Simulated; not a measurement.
# How electrons decay in K₂S

K₂S, hexagonal, space group P6₃/mmc (No. 194), a = 5.303 Å and c = 7.294 Å. The states were computed for this cell by PBE. Shown are waves along the normal of the (001) plane, without any component across it: on the right those that travel, on the left how fast the others decay. Energies count from the highest filled level.

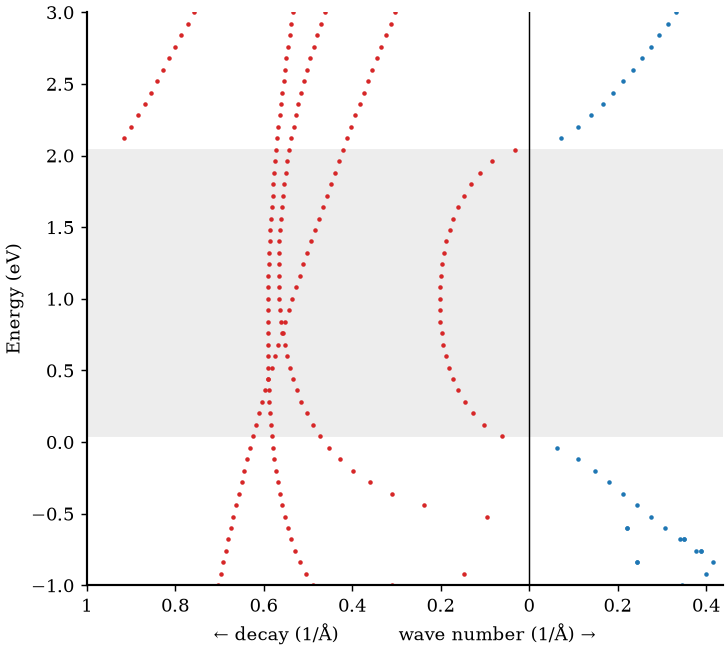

In the shaded range no wave travels along this direction; there every state dies off. The slowest one falls off by a factor e over 4.9 Å where it decays the fastest, 1.0 eV above the lower edge of that range. The chance to tunnel goes with the square of the amplitude: a layer 1.0 nm thick passes of the order of exp(−2 × 0.20 × 10) = 0.02 of the waves at that energy. PBE makes the gap too small as a rule, and with it the decay. K₂S normally takes another structure (Fm3̄m).

The run (SCF and transmission, PBE, K2S, 6 atoms, k-mesh 5×5×3, cutoff 420 eV) took 3.6 min on 2 threads of Arm Neoverse N1, overloaded host.
